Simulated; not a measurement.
# The energy per atom of Ba2ZrO4 (I4/mmm)

Aim: the relaxed structure and energy per atom of Ba2ZrO4 (I4/mmm), a reference for formation energies.

Program: an electronic-structure code. Level of theory: plane-wave PAW DFT, PBEsol; relaxation of a reference phase for chemical potentials; PAW set soft_1. Results are calculated unless marked as measured.

### Step 1. The starting structure

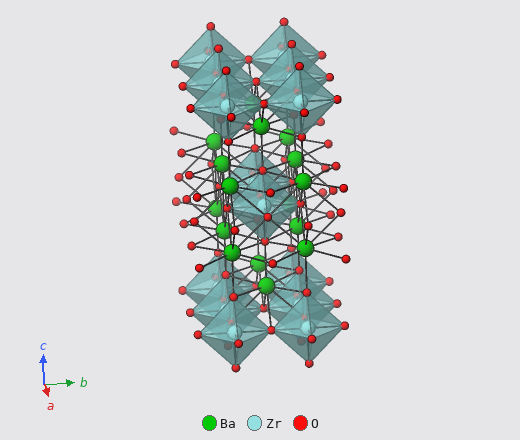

The starting structure, seen slightly off an axis (barium green, zirconium light teal, oxygen red). 2×1×1 cells are drawn. This picture shows the conventional cell, with its axes. Some periodic images of atoms are drawn too.

### Step 2. Reference phase

Cell and atoms are relaxed together, until forces and stress fall under their thresholds.

Contents of pbesol/input.yaml:

```yaml
crystal:
  lattice:
    - [-2.1017716, 2.1017716, 6.7783206]
    - [2.1017716, -2.1017716, 6.7783206]
    - [2.1017716, 2.1017716, -6.7783206]
  atoms:
    - { symbol: Ba, position: [0.64716992, 0.64716992, 0.0] }
    - { symbol: Ba, position: [0.35283008, 0.35283008, 0.0] }
    - { symbol: Zr, position: [0.0, 0.0, 0.0] }
    - { symbol: O, position: [0.84361918, 0.84361918, 0.0] }
    - { symbol: O, position: [0.15638082, 0.15638082, 0.0] }
    - { symbol: O, position: [0.5, 0.0, 0.5] }
    - { symbol: O, position: [0.0, 0.5, 0.5] }
basis:
  ecutwfc: 420
  xc_grid: 2
hamiltonian:
  xc: pbesol
  pseudopotentials: { kind: paw, paw: { folder: soft_1 }, xc_functional: pbe }
kpoints:
  mp_grid: { grid: [9, 9, 9] }
scf:
  occupations: { method: fermi_dirac, width: 0.01 }
  max_iter: 150
output:
  forces: true
  stress: true
relax:
  f_tol: 0.01
  max_steps: 60
  cell: {}
checkpoint:
  write: "../pbesol.run"
  compress: false
  write_wavefunctions: false
  write_every: 100000
```

Launch:

```console
> dft run input.yaml --threads 4 --pin off --max-ram 7536MiB --backend cpu --events-out ev --progress --plain --runs-dir out
```

Numbers of over 12 decimals in the logs are rounded to 6 here.

Output:

```text
[... repeated set-up lines and file paths are left out, and long positions are rounded to six places ...]
basis.fft_grid_basis auto: the FFT boxes are laid along the combinations [[1, 0, 1], [0, 1, 1], [0, 0, 1]] of the cell's own vectors, 4.204, 4.204 and 7.401 Å long. The dense box has 30×30×50 points. [...]
Engine: dft, aarch64-unknown-linux-gnu
Pseudopotentials: kind: paw
Pseudopotential: Ba, paw, valence charge 10, recommended cutoff 420 eV (normal), soft_1/Ba.paw
Pseudopotential: Zr, paw, valence charge 12, recommended cutoff 420 eV (normal), soft_1/Zr.paw
Pseudopotential: O, paw, valence charge 6, recommended cutoff 420 eV (normal), soft_1/O.paw
Functional definition: PBEsol
  exchange = pbesol_x
  correlation = pbesol_c
Crystal: 7 atoms, lattice volume = 119.771 Å³
Basis set: ecut = 420 eV, 2315 PW (Γ), FFT grids on a1+a3, a2+a3, a3, exchange–correlation on 60×60×100 points (8 copies of the dense FFT grid, shifted against one another)
Bands: 35, of which v1, the nominal top of the filled ones, is band 28 counted from 1 (27 counted from 0)
Symmetry: 16 space group operations
Space group: I4/mmm (ITA 139), of the structure as read, at distance tolerance 4.9e-5 Å
k-points: 75 of 729
Non-local potential: Ba, projectors of the file, l = 0: 3, l = 1: 2, l = 2: 2, l = 3: 2
Non-local potential: Zr, projectors of the file, l = 0: 3, l = 1: 2, l = 2: 2, l = 3: 1
Non-local potential: O, projectors of the file, l = 0: 2, l = 1: 2, l = 2: 1
PAW form: soft (Blöchl's): semilocal exchange-correlation on the pseudo side does not see the compensation charge
PAW frozen core: Ba, regenerated for the run's functional, and the local potential with it (the file was generated under x = pbe(κ = 0.804, μ = 0.219515), c = pbe(β = 0.066725))
PAW frozen core: Zr, regenerated for the run's functional, and the local potential with it (the file was generated under x = pbe(κ = 0.804, μ = 0.219515), c = pbe(β = 0.066725))
PAW frozen core: O, regenerated for the run's functional, and the local potential with it (the file was generated under x = pbe(κ = 0.804, μ = 0.219515), c = pbe(β = 0.066725))
PAW one-centre angular grid: Ba, 194 points (default); XC on 64 Gauss nodes
PAW one-centre angular grid: Zr, 590 points (default); XC on 64 Gauss nodes
PAW one-centre angular grid: O, 110 points (default); XC on 64 Gauss nodes
Initial density: superposition of atomic densities (chi_scale 0.1, normalization cell, long waves kept (reshape's long-wave potential 0.14 eV rms))
Initial wavefunctions: pseudopotential atomic-orbital guess
Functional: x = pbesol(κ = 0.804, μ = 0.123457), c = pbesol(β = 0.046)
SCF iter   1: F=—  HF=-18110.695567 eV  |F-HF|=—  |Δ(HF+E_count)|=         —  Δρ=7.44e-2  dr2=5.96e0  ethr=3.10e-3  ⟨swp⟩=9.1  Hψ=14009  notcnv=0
preconditioner: auto → Resta (q_TF=auto, 2.404 Å⁻¹)  ε∞=4.7  [insulator: Δε(μ)=1.962 eV  Ē_g=11.699 eV  σ=0.010 eV  W_gap=1.00  n_scr=32 (ndim 8)  ℏωp=22.5 eV  f_vac=0.000  D(μ)=0.00/eV (n_scr^D=0)  ε∞_Penn≈4.7]
SCF iter   2: F=—  HF=-18109.682676 eV  |F-HF|=—  |Δ(HF+E_count)|=    1.01e0  Δρ=2.88e-2  dr2=1.26e0  ethr=3.10e-3  ⟨swp⟩=3.0  Hψ=5575  notcnv=0  defer=167
SCF iter   3: F=—  HF=-18109.544960 eV  |F-HF|=—  |Δ(HF+E_count)|=   1.38e-1  Δρ=1.43e-2  dr2=2.98e-1  ethr=2.25e-3  ⟨swp⟩=2.3  Hψ=3778  notcnv=0  defer=165
SCF iter   4: F=—  HF=-18109.542478 eV  |F-HF|=—  |Δ(HF+E_count)|=   2.48e-3  Δρ=5.89e-3  dr2=4.93e-2  ethr=5.32e-4  ⟨swp⟩=3.2  Hψ=5366  notcnv=0  defer=161
SCF iter   5: F=—  HF=-18109.544424 eV  |F-HF|=—  |Δ(HF+E_count)|=   1.95e-3  Δρ=3.04e-3  dr2=9.61e-3  ethr=8.80e-5  ⟨swp⟩=3.1  Hψ=4555  notcnv=0  defer=161
SCF iter   6: F=—  HF=-18109.545582 eV  |F-HF|=—  |Δ(HF+E_count)|=   1.16e-3  Δρ=5.93e-4  dr2=5.37e-4  ethr=1.72e-5  ⟨swp⟩=2.1  Hψ=4195  notcnv=0  defer=161
SCF iter   7: F=—  HF=-18109.546264 eV  |F-HF|=—  |Δ(HF+E_count)|=   6.82e-4  Δρ=1.16e-4  dr2=2.56e-5  ethr=9.59e-7  ⟨swp⟩=2.0  Hψ=4179  notcnv=0  defer=161
SCF iter   8: F=—  HF=-18109.546255 eV  |F-HF|=—  |Δ(HF+E_count)|=   9.02e-6  Δρ=2.15e-5  dr2=7.33e-7  ethr=4.57e-8  ⟨swp⟩=2.0  Hψ=4274  notcnv=0  defer=161
SCF iter   9: F=-18109.546256 eV  HF=-18109.546256 eV  |F-HF|=4.34e-9  |Δ(HF+E_count)|=   7.28e-7  Δρ=4.36e-6  dr2=2.29e-8  ethr=1.79e-10  ⟨swp⟩=4.9  Hψ=9666  notcnv=0
SCF 1 converged in 9 iterations: F = -18109.546256 eV  dr2 = 2.29e-8
  greatest PAW one-centre occupation: 0.996 electrons in one spin orbital (limit 2), on the Zr atom at site 2 (counted from 0), in its partial waves of l = 0
relax step   1: F+E_penalty+E_count = -18109.54625608 eV  Δ(F+E_penalty+E_count) = +0.000e0 eV  max|allowed force component| = 8.106e-2 eV/Å  Δτ_max = 0.0000 Å  P = -3.442 GPa  Ω = 119.771 Å³  (9 SCF iters, dr2 threshold 1.00e-7 eV, accepted)
[... the SCF cycles and remarks between the steps are left out from here to the last step ...]
relax step   2: F+E_penalty+E_count = -18109.30361330 eV  Δ(F+E_penalty+E_count) = +2.426e-1 eV  max|allowed force component| = 1.553e0 eV/Å  Δτ_max = 0.1167 Å  P = +6.105 GPa  Ω = 110.820 Å³  energy of the carried Pulay correction = +1.621e-2 eV  (8 SCF iters, dr2 threshold 7.00e-7 eV, rejected (line search))
relax step   3: F+E_penalty+E_count = -18109.59417001 eV  Δ(F+E_penalty+E_count) = -4.791e-2 eV  max|allowed force component| = 9.163e-2 eV/Å  Δτ_max = 0.0183 Å  P = -0.549 GPa  Ω = 116.685 Å³  energy of the carried Pulay correction = +5.449e-3 eV  (11 SCF iters, accepted)
relax step   4: F+E_penalty+E_count = -18109.59722705 eV  Δ(F+E_penalty+E_count) = -3.057e-3 eV  max|allowed force component| = 4.916e-2 eV/Å  Δτ_max = 0.0050 Å  P = +0.113 GPa  Ω = 116.031 Å³  energy of the carried Pulay correction = +6.621e-3 eV  (5 SCF iters, dr2 threshold 7.00e-7 eV, accepted)
relax step   5: F+E_penalty+E_count = -18109.59754457 eV  Δ(F+E_penalty+E_count) = -3.175e-4 eV  max|allowed force component| = 3.311e-2 eV/Å  Δτ_max = 0.0059 Å  P = -0.037 GPa  Ω = 116.052 Å³  energy of the carried Pulay correction = +6.584e-3 eV  (6 SCF iters, dr2 threshold 1.51e-7 eV, accepted)
relax step   6: F+E_penalty+E_count = -18109.59762352 eV  Δ(F+E_penalty+E_count) = -7.894e-5 eV  max|allowed force component| = 5.629e-3 eV/Å  Δτ_max = 0.0013 Å  P = -0.008 GPa  Ω = 116.056 Å³  energy of the carried Pulay correction = +6.577e-3 eV  (6 SCF iters, dr2 threshold 8.19e-8 eV, accepted)
relax step   7: F+E_penalty+E_count = -18109.59765157 eV  Δ(F+E_penalty+E_count) = -2.805e-5 eV  max|allowed force component| = 2.379e-3 eV/Å  Δτ_max = 0.0002 Å  P = -0.006 GPa  Ω = 116.053 Å³  energy of the carried Pulay correction = +6.582e-3 eV  (5 SCF iters, dr2 threshold 1.45e-8 eV, accepted)
relax step   8: F+E_penalty+E_count = -18109.59204441 eV  Δ(F+E_penalty+E_count) = +5.607e-3 eV  max|allowed force component| = 3.929e-3 eV/Å  Δτ_max = 0.0000 Å  P = -0.089 GPa  Ω = 116.053 Å³  stress off target by 9.71e-2 GPa  SCF on the basis re-selected at this cell (its energy is not comparable with the rows above)  (6 SCF iters)
relax step   9: F+E_penalty+E_count = -18109.59223112 eV  Δ(F+E_penalty+E_count) = -1.867e-4 eV  max|allowed force component| = 9.028e-5 eV/Å  Δτ_max = 0.0005 Å  P = -0.001 GPa  Ω = 115.965 Å³  energy of the carried Pulay correction = +1.597e-4 eV  (4 SCF iters, dr2 threshold 2.36e-8 eV, accepted)
iter 1 solved again at ethr=1.78e-7 eV; its pass at ethr=3.10e-3 eV (dr2=9.94e-5 eV) is discarded
SCF iter   1: F=—  HF=-18109.592124 eV  |F-HF|=—  |Δ(HF+E_count)|=         —  Δρ=5.78e-6  dr2=1.86e-8  ethr=1.78e-7  ⟨swp⟩=3.4  Hψ=21077  notcnv=0
eigensolver tolerance schedule: the retry pair's looser diagonalisation over-reported the residual by 5349.84 of it (diagonalisation noise at 0.44 of the residual, at the tolerance the schedule requests for it); [...]
SCF iter   2: F=—  HF=-18109.592101 eV  |F-HF|=—  |Δ(HF+E_count)|=   2.32e-5  Δρ=3.26e-6  dr2=6.77e-9  ethr=3.32e-11  ⟨swp⟩=3.0  Hψ=5276  notcnv=0
SCF iter   3: F=—  HF=-18109.592101 eV  |F-HF|=—  |Δ(HF+E_count)|=   5.15e-9  Δρ=8.83e-7  dr2=7.16e-10  ethr=1.21e-11  ⟨swp⟩=2.0  Hψ=3921  notcnv=0
SCF iter   4: F=—  HF=-18109.592101 eV  |F-HF|=—  |Δ(HF+E_count)|=  4.00e-10  Δρ=5.61e-7  dr2=1.93e-10  ethr=1.28e-12  ⟨swp⟩=2.0  Hψ=4275  notcnv=0
SCF iter   5: F=-18109.592101 eV  HF=-18109.592101 eV  |F-HF|=2.18e-11  |Δ(HF+E_count)|=  3.64e-11  Δρ=3.01e-7  dr2=4.52e-11  ethr=1.00e-12  ⟨swp⟩=4.5  Hψ=8911  notcnv=0
SCF 10 converged in 5 iterations: F = -18109.592101 eV  dr2 = 4.52e-11
relax step  10: F+E_penalty+E_count = -18109.59210102 eV  Δ(F+E_penalty+E_count) = +1.301e-4 eV  max|allowed force component| = 9.155e-5 eV/Å  Δτ_max = 0.0000 Å  P = -0.002 GPa  Ω = 115.965 Å³  stress off target by 2.54e-3 GPa  SCF on the basis re-selected at this cell (its energy is not comparable with the rows above)  (5 SCF iters)
basis re-selected at this cell: Δ(F+E_penalty+E_count) = +1.301e-4 eV, ΔP = -0.001 GPa vs the last step (what re-selecting the basis moved, of the pressure what is left beyond the Pulay correction that the steps carried, after the strain that the cell walked [...]
SCF converged after 5 iterations
Free energy (F): -18109.592101 eV
Harris-Foulkes:  -18109.592101 eV  (|F-HF|=2.18e-11)
Internal energy: -18109.592101 eV  (E = F + TS)
E sigma→0 (E₀):  -18109.592101 eV
Fermi energy:    10.646480 eV
--- Per-component energies (eV) ---
  E_band       = -120.365677
  E_kinetic    = 1312.332260
  E_local      = -2926.116869  (includes V_loc(G=0)·N_el)
  E_nonlocal   = 472.888805
  E_hartree    = 1090.415920
  E_xc         = -834.878462
  E_vxc        = -808.635668  (∫ρ·V_xc dr)
  E_paw        = -13756.195662  (= ΣΔE_a)
  E_vpaw       = -351.668971  (= ΣTr[D̂ρ^β])
  E_aug_tail   = 0.003040  (compensation charges beyond the density's cutoff)
  E_ewald      = -3468.650881
  E_core_change = 0.609748  (= ΣΔE_core)
  E_smearing   = -0.000000  (= −TS)
  E_closure    = 0.000000  (closes the sum)
  Σ components = -18109.592101   (vs F -18109.592101, Δ=0.00e0)
--- Forces (eV/Å), atoms counted from 1 ---
  atom   1  Ba     0.00000000    -0.00000000     0.00009155
  atom   2  Ba     0.00000000     0.00000000    -0.00009155
  atom   3  Zr    -0.00000000     0.00000000    -0.00000000
  atom   4  O     -0.00000000     0.00000000    -0.00008175
  atom   5  O     -0.00000000    -0.00000000     0.00008175
  atom   6  O      0.00000000     0.00000000     0.00000000
  atom   7  O      0.00000000     0.00000000     0.00000000
  max |Σ_I F_I| component: 5.42e-18 eV/Å
--- Stress (GPa, compression-positive) ---
       -0.002409       0.000000       0.000000
        0.000000      -0.002409       0.000000
       -0.000000       0.000000      -0.002545
  P = ⅓ Tr σ = -0.0025 GPa (-0.025 kbar)
--- Relaxed structure (8 steps of the walk, 7 accepted, 2 SCFs on fresh bases) ---
  F+E_penalty+E_count = -18109.59210102 eV   max|allowed force component| = 9.155e-5 eV/Å   (the final SCF, on the basis selected at the relaxed cell)
  cell:  # Å, volume = 115.9653 Å³
    - [-2.086029, 2.086029, 6.662349]
    - [2.086029, -2.086029, 6.662349]
    - [2.086029, 2.086029, -6.662349]
  atoms:
    - { symbol: Ba, position: [0.647073, 0.647073, 0] }
    - { symbol: Ba, position: [0.352927, 0.352927, 0] }
    - { symbol: Zr, position: [0, 0, 0] }
    - { symbol: O, position: [0.841708, 0.841708, 0] }
    - { symbol: O, position: [0.158292, 0.158292, 0] }
    - { symbol: O, position: [0.5, 0, 0.5] }
    - { symbol: O, position: [0, 0.5, 0.5] }
```

Elapsed: 43 s, on 4 threads of Arm Neoverse V1, shared host; peak memory 0.62 GiB; 2.8 min of CPU time.

Relaxation path:

| step | energy less that of the first step (eV) | largest force component (eV/Å) | pressure (GPa) | volume (Å³) |
| --- | --- | --- | --- | --- |
| 1 | 0.0000 | 0.0811 | -3.44 | 119.77 |
| 2 | 0.2426 | 1.5529 | 6.11 | 110.82 |
| 3 | -0.0479 | 0.0916 | -0.55 | 116.68 |
| 4 | -0.0510 | 0.0492 | 0.11 | 116.03 |
| 5 | -0.0513 | 0.0331 | -0.04 | 116.05 |
| 6 | -0.0514 | 0.0056 | -0.01 | 116.06 |
| 7 | -0.0514 | 0.0024 | -0.01 | 116.05 |
| 8 | -0.0458 | 0.0039 | -0.09 | 116.05 |
| 9 | -0.0460 | 0.0001 | 0.00 | 115.97 |
| 10* | -0.0458 | 0.0001 | 0.00 | 115.97 |

Relaxation steps marked * repeat the geometry before them on a plane-wave basis chosen anew for their cell, so energy and pressure can jump there. The log counts 2 steps on a newly chosen plane-wave basis, not all of them marked here; energy and pressure can jump at such steps. Relaxation step 2 was tried and not accepted.

Forces are held to the 16 operations that the run works with; a distortion that breaks them can't arise in this run.

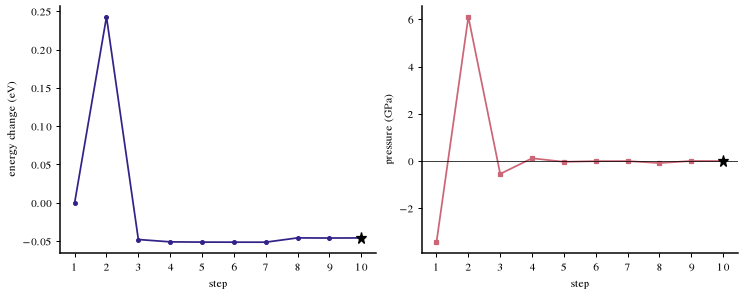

Energy and pressure along the relaxation. Stars mark steps on a basis chosen anew.

| conventional cell, symmetrised | before | after | change |
| --- | --- | --- | --- |
| a (Å) | 4.204 | 4.172 | -0.7 % |
| b (Å) | 4.204 | 4.172 | -0.7 % |
| c (Å) | 13.557 | 13.325 | -1.7 % |
| volume (Å³/atom) | 17.11 | 16.57 | -3.2 % |

The atoms that moved most (Å, as changes of fractional coordinates times the final cell):

| atom | dx | dy | dz | length |
| --- | --- | --- | --- | --- |
| O4 | 0.000 | 0.000 | -0.025 | 0.025 |
| O5 | 0.000 | 0.000 | 0.025 | 0.025 |

The relaxed structure:

```xyz
7
Lattice="-2.0860 2.0860 6.6623 2.0860 -2.0860 6.6623 2.0860 2.0860 -6.6623" Properties=species:S:1:pos:R:3 pbc="T T T"
Ba    0.0000    0.0000    8.6221
Ba    0.0000    0.0000    4.7026
Zr    0.0000    0.0000    0.0000
O     0.0000    0.0000   11.2155
O     0.0000    0.0000    2.1092
O     0.0000    2.0860    0.0000
O     2.0860    0.0000    0.0000
```

Numbers from this step:

* energy per atom on the program's zero: -2587.0846 eV

The relaxation ends with a largest force component of 9.2e-5 eV/Å and a pressure of 0.00 GPa.

### Step 3. Summary of results

| Item | Value |
| --- | --- |
| formation energy from Ba (bcc), Zr (hcp) and O (O2 molecule) | -3.179 eV/atom |
| volume per atom, start and end | 17.11 and 16.57 Å³ |
| cell vectors at the end, lengths | 7.286, 7.286, 7.286 Å |

What this shows: The cell shrank by 3.2 % in volume. From the first step to the last the energy fell by 0.046 eV, across changes of basis, and the largest move was 0.025 Å (O4 and 1 other atom alike). The energy per atom is on the program's own zero and has a meaning only in differences between runs alike.

[Logs are printed without paths, hosts, clocks, repeated set-up lines and the standing remarks that a program may print on its own settings, such as how far it seeks lower states.]

[Elemental Th, Pa, Ac and Ra were run at their measured lattice, without relaxation.]

[Hosts, paths, dates, database ids (printed as entryN), source tags and the programs' standing remarks are cut or masked in the printed files.]
